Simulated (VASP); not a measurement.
# Bands of ZrO₂ along high-symmetry lines

ZrO₂, tetragonal, space group P4₂/nmc (No. 137); a = 3.603 Å and c = 5.229 Å. The plot shows bands calculated in VASP with the r²SCAN functional (5 × 5 × 4 k-points). Zero is the top of the valence band.

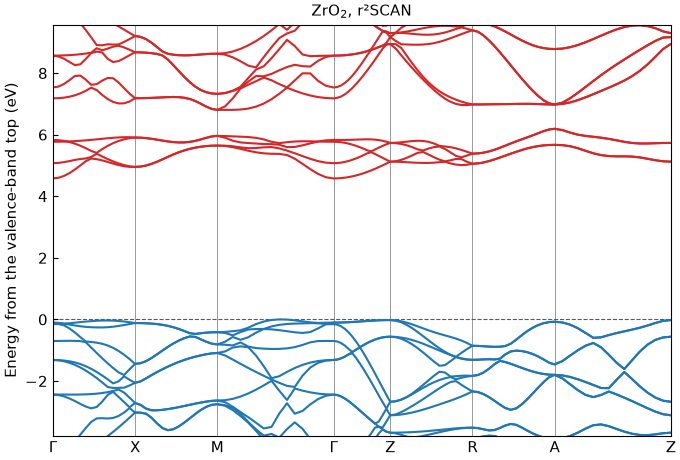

## Exercises

1. Where on the path does the valence band peak?
2. Where does the lowest empty state lie?
3. Is the gap on this path direct, and how large is it?

## Answers

1. Between Γ and M (about 47 % of the way from Γ).
2. At Γ.
3. Indirect, 4.58 eV; the smallest vertical gap is 4.68 eV.

Pure ZrO₂ takes this form only at high temperature.

Measured cost: 3.3 min on 4 MPI ranks of Intel Xeon Platinum 8259CL at 2.50GHz (Skylake/Cascade Lake), shared host (VASP, SCF and bands, r2SCAN, ZrO2, 6 atoms, k-mesh 5×5×4, cutoff 520 eV).
